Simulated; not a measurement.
## MgO (Fm-3m): H_i (bond centre, by O), q = +1

Wanted: the geometry of H_i (bond centre, by O) at charge +1 in MgO (Fm-3m), and the states that it brings. We take a cell of 54 host atoms with 1 H put in.

Main program and level: unnamed code; plane-wave PAW DFT, r2SCAN; relaxation and single points of a defect supercell at fixed charge in a uniform background.

## (1) Set-up

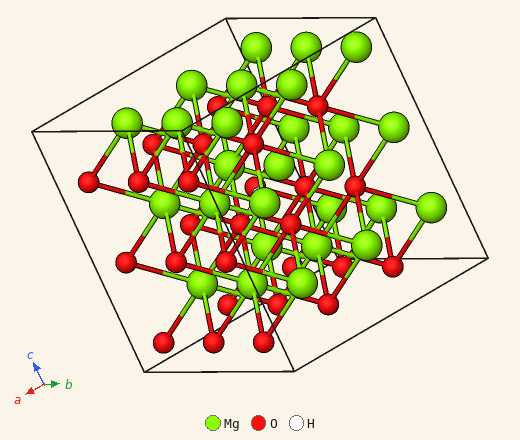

The cell as given, slightly off an axis (magnesium green, oxygen red, hydrogen white). H lies hidden behind other atoms in this view.

The cell holds 55 atoms: 27 Mg, 27 O and 1 H. Its edges and angles: a = 8.925 Å, b = 8.925 Å, c = 8.925 Å, α = 60.0°, β = 60.0°, γ = 60.0°. It derives from MgO (space group Fm-3m). Nearest the centre at fractional (0.417, 0.583, 0.583): H55 at 0.00 Å, O28 at 1.05 Å, Mg35 at 1.05 Å, Mg51 at 2.35 Å, Mg47 at 2.35 Å, Mg29 at 2.35 Å, Mg33 at 2.35 Å, O30 at 2.35 Å. The cell carries charge +1.

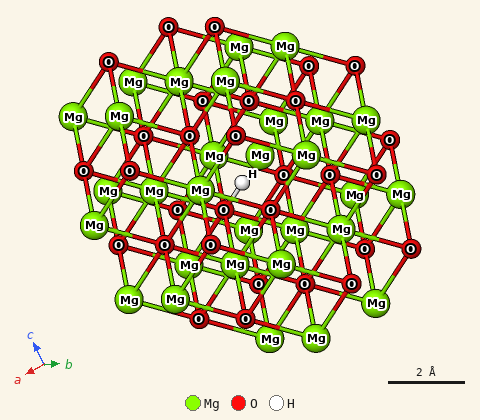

The atoms within 5 Å of the centre.

As a file:

```xyz
55
Lattice="0.0000 6.3112 6.3112 6.3112 0.0000 6.3112 6.3112 6.3112 0.0000" Properties=species:S:1:pos:R:3 pbc="T T T"
Mg    0.0000    0.0000    0.0000
O     2.1037    2.1037    2.1037
Mg    2.1037    2.1037    0.0000
O     4.2075    4.2075    2.1037
Mg    4.2075    4.2075    0.0000
O     6.3112    6.3112    2.1037
Mg    2.1037    0.0000    2.1037
O     4.2075    2.1037    4.2075
Mg    4.2075    2.1037    2.1037
O     6.3112    4.2075    4.2075
Mg    6.3112    4.2075    2.1037
O     8.4150    6.3112    4.2075
Mg    4.2075    0.0000    4.2075
O     6.3112    2.1037    6.3112
Mg    6.3112    2.1037    4.2075
O     8.4150    4.2075    6.3112
Mg    8.4150    4.2075    4.2075
O    10.5187    6.3112    6.3112
Mg    0.0000    2.1037    2.1037
O     2.1037    4.2075    4.2075
Mg    2.1037    4.2075    2.1037
O     4.2075    6.3112    4.2075
Mg    4.2075    6.3112    2.1037
O     6.3112    8.4150    4.2075
Mg    2.1037    2.1037    4.2075
O     4.2075    4.2075    6.3112
Mg    4.2075    4.2075    4.2075
O     6.3112    6.3112    6.3112
Mg    6.3112    6.3112    4.2075
O     8.4150    8.4150    6.3112
Mg    4.2075    2.1037    6.3112
O     6.3112    4.2075    8.4150
Mg    6.3112    4.2075    6.3112
O     8.4150    6.3112    8.4150
Mg    8.4150    6.3112    6.3112
O    10.5187    8.4150    8.4150
Mg    0.0000    4.2075    4.2075
O     2.1037    6.3112    6.3112
Mg    2.1037    6.3112    4.2075
O     4.2075    8.4150    6.3112
Mg    4.2075    8.4150    4.2075
O     6.3112   10.5187    6.3112
Mg    2.1037    4.2075    6.3112
O     4.2075    6.3112    8.4150
Mg    4.2075    6.3112    6.3112
O     6.3112    8.4150    8.4150
Mg    6.3112    8.4150    6.3112
O     8.4150   10.5187    8.4150
Mg    4.2075    4.2075    8.4150
O     6.3112    6.3112   10.5187
Mg    6.3112    6.3112    8.4150
O     8.4150    8.4150   10.5187
Mg    8.4150    8.4150    8.4150
O    10.5187   10.5187   10.5187
H     7.3631    6.3112    6.3112
```

The host's dielectric constants go in as inputs: 3.24 for the electrons alone, 10.37 with the ions, from a response run on this crystal (DFPT, PBEsol) at that run's own cell.

The cell's shortest repeat is 8.9 Å.

## (2) Relaxing the atoms, r2SCAN

Each atom starts 0.05 Å or so off its site in a random direction: a symmetric start keeps its symmetry, and would miss off-centre moves and Jahn–Teller distortions. Forces are taken at one point at (¼, ¼, ¼). The cell holds 1 electron fewer than the neutral one, with a uniform background that keeps it neutral on the whole.

The input, qp1.relax/input.yaml:

```yaml
crystal:
  lattice:
    - [0.0, 2.10374764, 2.10374764]
    - [2.10374764, 0.0, 2.10374764]
    - [2.10374764, 2.10374764, 0.0]
  atoms:
    - { symbol: Mg, position: [0.0, 0.0, 0.0] }
    - { symbol: O, position: [0.5, 0.5, 0.5] }
  supercell: [3, 3, 3]
  defects:
    - { interstitial: { symbol: H, position: [0.416667, 0.583333, 0.583333] } }
total_charge: 1
basis:
  ecutwfc: 500
  xc_grid: 2
hamiltonian:
  xc: r2scan
  pseudopotentials: { kind: paw, paw: { folder: soft_1 } }
kpoints:
  mp_grid: { grid: [1, 1, 1], shift: [0.25, 0.25, 0.25] }
scf:
  occupations: { method: fixed }
  max_iter: 80
output:
  forces: true
  charged_corrections: { epsilon: 3.24, static_epsilon: 10.37 }
relax:
  f_tol: 0.02
  max_steps: 80
  random_displacement: { amplitude: 0.05, seed: 1613 }
checkpoint:
  write: "../qp1.relax.run"
  compress: false
  write_wavefunctions: true
  write_every: 100000
```

Command:

```sh
> dft run input.yaml --threads 4 --pin off --max-ram 7536MiB --backend cpu --events-out ev --progress --plain --runs-dir out
```

Numbers of over 12 decimals in the logs are rounded to 6 here.

Log:

```text
[... repeated set-up lines and file paths are left out, and long positions are rounded to six places ...]
Engine: dft, aarch64-unknown-linux-gnu
Pseudopotentials: kind: paw
Pseudopotential: Mg, paw, valence charge 10, recommended cutoff 500 eV (meta_gga), soft_1/Mg.paw
Pseudopotential: O, paw, valence charge 6, recommended cutoff 500 eV (meta_gga), soft_1/O.paw
Pseudopotential: H, paw, valence charge 1, recommended cutoff 500 eV (meta_gga), soft_1/H.paw
Functional definition: r2SCAN
  parameter k0 = 0.174
  parameter k1 = 0.065
  parameter a1 = 4.9479
  exchange = r2scan_x(k0 = k0, k1 = k1, a1 = a1)
  correlation = r2scan_c
Crystal: 55 atoms, lattice volume = 502.776 Å³
Basis set: ecut = 500 eV, 12675 PW (Γ), exchange–correlation on 144×144×144 points (8 copies of the dense FFT grid, shifted against one another)
Bands: 271, of which v1, the nominal top of the filled ones, is band 216 counted from 1 (215 counted from 0)
Symmetry: 1 space group operations
k-points: 1
Non-local potential: Mg, projectors of the file, l = 0: 3, l = 1: 2, l = 2: 1
Non-local potential: O, projectors of the file, l = 0: 2, l = 1: 2, l = 2: 1
Non-local potential: H, projectors of the file, l = 0: 2, l = 1: 1
PAW form: soft (Blöchl's): semilocal exchange-correlation on the pseudo side does not see the compensation charge
PAW frozen core: Mg, regenerated for the run's functional (the file was generated under x = pbe(κ = 0.804, μ = 0.219515), c = pbe(β = 0.066725))
PAW frozen core: O, regenerated for the run's functional (the file was generated under x = pbe(κ = 0.804, μ = 0.219515), c = pbe(β = 0.066725))
PAW one-centre angular grid: Mg, 302 points (default); XC on 224 Gauss nodes
PAW one-centre angular grid: O, 302 points (default); XC on 160 Gauss nodes
PAW one-centre angular grid: H, 302 points (default); XC on 160 Gauss nodes
Initial density: superposition of atomic densities (chi_scale 0.1, normalization cell, long waves kept (reshape's long-wave potential 0.05 eV rms))
Initial wavefunctions: pseudopotential atomic-orbital guess
Functional: x = r2scan, c = r2scan; τ floored in thin density (d = 2e-4 eV/Å³)
SCF iter   1: F=—  HF=-67462.140980 eV  |F-HF|=—  |Δ(HF+E_count)|=         —  Δρ=8.66e-2  dr2=2.17e1  dr2_τ=1.98e0  ethr=3.10e-3  ⟨swp⟩=5.0  Hψ=804  notcnv=0  defer=53
preconditioner: auto → Resta (q_TF=auto, 2.660 Å⁻¹)  ε∞=3.0  [insulator: Δε(μ)=5.235 eV  Ē_g=17.227 eV  n_scr=168 (ndim 8)  ℏωp=24.3 eV  f_vac=0.000  ε∞_Penn≈3.0]
SCF iter   2: F=—  HF=-67468.222171 eV  |F-HF|=—  |Δ(HF+E_count)|=    6.08e0  Δρ=4.36e-2  dr2=6.07e0  dr2_τ=3.01e-1  ethr=3.10e-3  ⟨swp⟩=3.0  Hψ=481  notcnv=0  defer=53
SCF iter   3: F=—  HF=-67472.018087 eV  |F-HF|=—  |Δ(HF+E_count)|=    3.80e0  Δρ=1.09e-2  dr2=4.09e-1  dr2_τ=4.74e-2  ethr=1.40e-3  ⟨swp⟩=2.0  Hψ=475  notcnv=0  defer=53
SCF iter   4: F=—  HF=-67472.233579 eV  |F-HF|=—  |Δ(HF+E_count)|=   2.15e-1  Δρ=4.14e-3  dr2=5.86e-2  dr2_τ=9.22e-3  ethr=9.47e-5  ⟨swp⟩=3.0  Hψ=418  notcnv=0  defer=53
SCF iter   5: F=—  HF=-67472.231316 eV  |F-HF|=—  |Δ(HF+E_count)|=   2.26e-3  Δρ=8.51e-4  dr2=1.99e-3  dr2_τ=1.65e-4  ethr=1.36e-5  ⟨swp⟩=3.0  Hψ=400  notcnv=0  defer=53
SCF iter   6: F=—  HF=-67472.234928 eV  |F-HF|=—  |Δ(HF+E_count)|=   3.61e-3  Δρ=3.09e-4  dr2=3.28e-4  dr2_τ=4.37e-5  ethr=4.61e-7  ⟨swp⟩=2.0  Hψ=332  notcnv=0  defer=53
SCF iter   7: F=-67472.234894 eV  HF=-67472.234886 eV  |F-HF|=8.28e-6  |Δ(HF+E_count)|=   4.25e-5  Δρ=5.34e-5  dr2=7.17e-6  dr2_τ=1.14e-6  ethr=2.31e-9  ⟨swp⟩=3.0  Hψ=1005  notcnv=0
SCF 1 converged in 7 iterations: F = -67472.234894 eV  dr2 = 7.17e-6
  greatest PAW one-centre occupation: 1.000 electrons in one spin orbital (limit 2), on the Mg atom at site 52 (counted from 0), in its partial waves of l = 0
relax step   1: F+E_penalty+E_count = -67472.23489398 eV  Δ(F+E_penalty+E_count) = +0.000e0 eV  max|allowed force component| = 1.927e1 eV/Å  Δτ_max = 0.0000 Å  (7 SCF iters, dr2 threshold 1.00e-5 eV, accepted)
[... the SCF cycles and remarks between the steps are left out from here to the last step ...]
relax step   2: F+E_penalty+E_count = -67475.40066666 eV  Δ(F+E_penalty+E_count) = -3.166e0 eV  max|allowed force component| = 1.032e1 eV/Å  Δτ_max = 0.0854 Å  (6 SCF iters, dr2 threshold 1.00e-4 eV, accepted)
relax step   3: F+E_penalty+E_count = -67477.15902885 eV  Δ(F+E_penalty+E_count) = -1.758e0 eV  max|allowed force component| = 4.185e0 eV/Å  Δτ_max = 0.1623 Å  (6 SCF iters, dr2 threshold 1.00e-4 eV, accepted)
relax step   4: F+E_penalty+E_count = -67477.65230144 eV  Δ(F+E_penalty+E_count) = -4.933e-1 eV  max|allowed force component| = 1.223e0 eV/Å  Δτ_max = 0.2000 Å  (6 SCF iters, dr2 threshold 1.00e-4 eV, accepted)
relax step   5: F+E_penalty+E_count = -67477.81611535 eV  Δ(F+E_penalty+E_count) = -1.638e-1 eV  max|allowed force component| = 5.698e-1 eV/Å  Δτ_max = 0.2000 Å  (5 SCF iters, dr2 threshold 1.00e-4 eV, accepted)
relax step   6: F+E_penalty+E_count = -67477.94610539 eV  Δ(F+E_penalty+E_count) = -1.300e-1 eV  max|allowed force component| = 1.344e0 eV/Å  Δτ_max = 0.2000 Å  (5 SCF iters, dr2 threshold 2.77e-5 eV, accepted)
relax step   7: F+E_penalty+E_count = -67478.08736245 eV  Δ(F+E_penalty+E_count) = -1.413e-1 eV  max|allowed force component| = 2.808e-1 eV/Å  Δτ_max = 0.2000 Å  (6 SCF iters, dr2 threshold 1.00e-4 eV, accepted)
relax step   8: F+E_penalty+E_count = -67478.09575968 eV  Δ(F+E_penalty+E_count) = -8.397e-3 eV  max|allowed force component| = 1.933e-2 eV/Å  Δτ_max = 0.0711 Å  (5 SCF iters, dr2 threshold 4.93e-6 eV, accepted)
iter 1 solved again at ethr=7.32e-10 eV; its pass at ethr=3.10e-3 eV (dr2=3.16e-6 eV) is discarded
SCF iter   1: F=—  HF=-67478.095761 eV  |F-HF|=—  |Δ(HF+E_count)|=         —  Δρ=2.86e-5  dr2=3.16e-6  dr2_τ=5.50e-7  ethr=7.32e-10  ⟨swp⟩=1.0  Hψ=654  notcnv=0  defer=50
SCF iter   2: F=—  HF=-67478.095761 eV  |F-HF|=—  |Δ(HF+E_count)|=   1.82e-7  Δρ=1.02e-5  dr2=5.05e-7  dr2_τ=6.64e-8  ethr=7.32e-10  ⟨swp⟩=2.0  Hψ=333  notcnv=0  defer=50
SCF iter   3: F=—  HF=-67478.095761 eV  |F-HF|=—  |Δ(HF+E_count)|=   1.34e-7  Δρ=5.67e-6  dr2=1.60e-7  dr2_τ=8.96e-9  ethr=2.31e-11  ⟨swp⟩=4.0  Hψ=803  notcnv=0
SCF iter   4: F=-67478.095761 eV  HF=-67478.095761 eV  |F-HF|=2.91e-9  |Δ(HF+E_count)|=   7.96e-8  Δρ=1.34e-6  dr2=6.17e-9  dr2_τ=8.58e-10  ethr=2.31e-11  ⟨swp⟩=4.0  Hψ=812  notcnv=0
SCF 9 converged in 4 iterations: F = -67478.095761 eV  dr2 = 6.17e-9
relax step   9: F+E_penalty+E_count = -67478.09576103 eV  Δ(F+E_penalty+E_count) = -1.353e-6 eV  max|allowed force component| = 1.865e-2 eV/Å  Δτ_max = 0.0000 Å  (4 SCF iters, accepted)
NSCF: frozen V_eff on 1 k-points
the band table was solved once a step of the walk had ended and its energy, with any forces and stress, was formed, with the checks that follow a solve (1130 applications of the Hamiltonian). They found nothing against the state; [...]
iter 1 solved again at ethr=1.46e-12 eV; its pass at ethr=3.10e-3 eV (dr2=6.29e-9 eV) is discarded
SCF iter   1: F=—  HF=-67478.095761 eV  |F-HF|=—  |Δ(HF+E_count)|=         —  Δρ=1.34e-6  dr2=6.18e-9  dr2_τ=8.59e-10  ethr=1.46e-12  ⟨swp⟩=2.0  Hψ=821  notcnv=0
SCF iter   2: F=-67478.095761 eV  HF=-67478.095761 eV  |F-HF|=2.47e-10  |Δ(HF+E_count)|=  6.55e-10  Δρ=4.05e-7  dr2=7.06e-10  dr2_τ=1.21e-10  ethr=1.43e-12  ⟨swp⟩=3.0  Hψ=590  notcnv=0
SCF 10 converged in 2 iterations: F = -67478.095761 eV  dr2 = 7.06e-10
NSCF: frozen V_eff on 1 k-points
the band table was solved once a step of the walk had ended and its energy, with any forces and stress, was formed, with the checks that follow a solve (780 applications of the Hamiltonian). They found nothing against the state; [...]
SCF converged after 2 iterations
Free energy (F): -67478.095761 eV
Harris-Foulkes:  -67478.095761 eV  (|F-HF|=2.47e-10)
Internal energy: -67478.095761 eV  (E = F + TS)
E sigma→0 (E₀):  -67478.095761 eV
Fermi energy:    7.706111 eV
--- Per-component energies (eV) ---
  E_band       = -8433.042347
  E_kinetic    = 6610.834296
  E_local      = -45773.498030  (includes V_loc(G=0)·N_el)
  E_nonlocal   = 6659.854607
  E_hartree    = 15225.902366
  E_xc         = -2666.448477
  E_vxc        = -3841.010121  (∫ρ·V_xc dr)
  E_paw        = -12669.976498  (= ΣΔE_a)
  E_vpaw       = -2786.373079  (= ΣTr[D̂ρ^β])
  E_aug_tail   = 0.007451  (compensation charges beyond the density's cutoff)
  E_vtau       = 245.337821  (kinetic-family band-sum trace: ∫τ·v_τ [+ j·A + Jᵃ·Aᵃ] dr)
  E_ewald      = -34863.201448
  E_core_change = -1.570028  (= ΣΔE_core)
  E_smearing   = -0.000000  (= −TS)
  E_closure    = 0.000000  (closes the sum)
  E_deformation_potential = 18.399680  (in the stress; not in F)
  Σ components = -67478.095761   (vs F -67478.095761, Δ=0.00e0)
--- Forces (eV/Å), atoms counted from 1 ---
  atom   1  Mg     0.00133662    -0.00094824    -0.00042524
  atom   2  O      0.00013656     0.00038196     0.00129648
  [... 9 atoms left out ...]
  atom  12  O      0.00126320     0.00147243    -0.00093521
  [... 15 atoms left out ...]
  atom  28  O     -0.01743276    -0.01591560    -0.01776947
  atom  29  Mg     0.00116017    -0.00043924     0.00241592
  atom  30  O      0.00702329     0.00455522    -0.00379901
  [... 2 atoms left out ...]
  atom  33  Mg     0.00273363     0.00223935    -0.00106567
  atom  34  O      0.00309424    -0.00343253     0.00265778
  atom  35  Mg    -0.00536215    -0.00193703    -0.00237187
  [... 11 atoms left out ...]
  atom  47  Mg    -0.00044119    -0.00335270    -0.00280867
  [... 3 atoms left out ...]
  atom  51  Mg    -0.00327183    -0.00479053     0.00134402
  [... 3 atoms left out ...]
  atom  55  H      0.00928964     0.01196519     0.01815646
  max |Σ_I F_I| component: 2.81e-2 eV/Å
--- Charged-cell corrections in eV (Makov–Payne, q = +1.000 e, ε = 10.370) ---
  F (periodic)     = -67478.095761  (uncorrected; the corrections below are reported, never added to it)
  E_corr1          = +0.252188  (monopole, q²α_M/2εL)
  F Makov-Payne    = -67477.843573  (F + E_corr1; no measured alignment; for a localised charge, not one spread in a band: unchecked)
  no potential alignment in this run, which stands beside a crystal: run the host's input off dft write-host-input, and read the two finished runs by dft place-levels (neither reads a slab, a wire or a sheet, whose cell leaves a vacuum)
--- Band table (eV) ---
  k-point 0: bands = ["-67.4218", "-67.4210", "-67.4195", "-67.2921", [... 263 left out ...] "21.2755", "21.2789", "21.3279", "21.5111"]
--- Relaxed structure (9 steps of the walk, 9 accepted, 0 SCFs on fresh bases) ---
  F+E_penalty+E_count = -67478.09576103 eV   max|allowed force component| = 1.865e-2 eV/Å
  atoms:
    - { symbol: Mg, position: [-0.001228, 0.001325, 0.001710] }
    - { symbol: O, position: [0.164673, 0.167298, 0.167583] }
    [... 9 atoms left out ...]
    - { symbol: O, position: [0.164413, 0.501638, 0.833416] }
    [... 15 atoms left out ...]
    - { symbol: O, position: [0.497686, 0.500268, 0.500481] }
    - { symbol: Mg, position: [0.326183, 0.328777, 0.674195] }
    - { symbol: O, position: [0.497398, 0.499986, 0.827762] }
    [... 2 atoms left out ...]
    - { symbol: Mg, position: [0.326149, 0.673938, 0.329047] }
    - { symbol: O, position: [0.497307, 0.827674, 0.500332] }
    - { symbol: Mg, position: [0.309276, 0.681020, 0.681200] }
    [... 11 atoms left out ...]
    - { symbol: Mg, position: [0.678386, 0.311992, 0.681093] }
    [... 3 atoms left out ...]
    - { symbol: Mg, position: [0.678095, 0.680626, 0.312690] }
    [... 3 atoms left out ...]
    - { symbol: H, position: [0.541441, 0.544373, 0.545643] }
```

The job ended after 1.7 min (4 threads of Arm Neoverse V1, shared host; peak memory 1.5 GiB; 6.5 min of CPU time).

Relaxation path:

```
step  energy less that of the first step (eV)  largest force component (eV/Å)
   1                                   0.0000                         19.2696
   2                                  -3.1658                         10.3225
   3                                  -4.9241                          4.1854
   4                                  -5.4174                          1.2226
   5                                  -5.5812                          0.5698
   6                                  -5.7112                          1.3442
   7                                  -5.8525                          0.2808
   8                                  -5.8609                          0.0193
   9                                  -5.8609                          0.0186
```

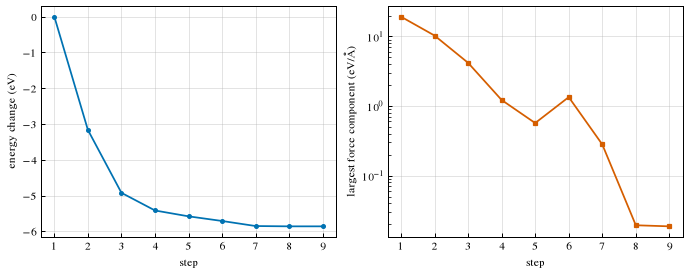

Energy and largest force along the relaxation.

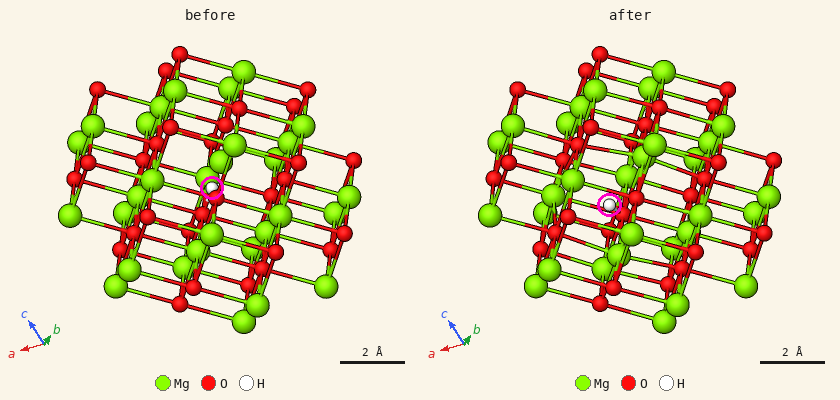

Before and after: the atoms that start within 5 Å of the centre. H55, which moves most, is ringed if it is among them.

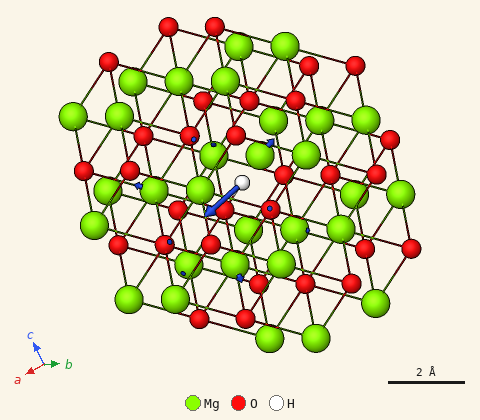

Displacements in the relaxation from the typed sites near the centre, exaggerated, the mean shift taken out; the longest in the cell stands for 0.91 Å.

The atoms that moved most (Å, from the sites as typed, ahead of the random displacement, the mean shift of all atoms taken out):

```csv
atom,dx,dy,dz,length
H55,-0.484,0.547,0.541,0.909
Mg35,0.182,-0.063,-0.062,0.203
Mg47,-0.044,0.162,-0.061,0.179
Mg51,-0.042,-0.061,0.160,0.176
Mg33,0.019,-0.075,0.000,0.077
Mg29,0.019,0.000,-0.074,0.077
O46,0.001,-0.052,-0.053,0.074
O30,-0.035,-0.054,-0.017,0.067
```

The largest force component ends at 0.0187 eV/Å, within the tolerance of 0.02 eV/Å. The energy fell by 5.86 eV, counted from the randomly displaced start.

Neighbours of H55 at the end:

| atom | distance (Å) |
| --- | --- |
| O28 | 0.969 |
| Mg35 | 1.920 |
| Mg47 | 1.922 |
| Mg51 | 1.926 |
| O30 | 2.196 |
| O34 | 2.203 |
| O46 | 2.206 |
| Mg53 | 2.662 |

(Part 1 of 2 ends here.)

[Logs are printed without paths, hosts, clocks, repeated set-up lines and the standing remarks that a program may print on its own settings, such as how far it seeks lower states.]

[Hosts, paths, dates, database ids (printed as entryN), source tags and the programs' standing remarks are cut or masked in the printed files.]

[A defect's name tells the site on which it was built; relaxed atoms can leave that site.]

[For some hosts the program warned that the k-mesh of the response run may be too coarse for force constants and the static dielectric constant; such warnings are not shown here.]
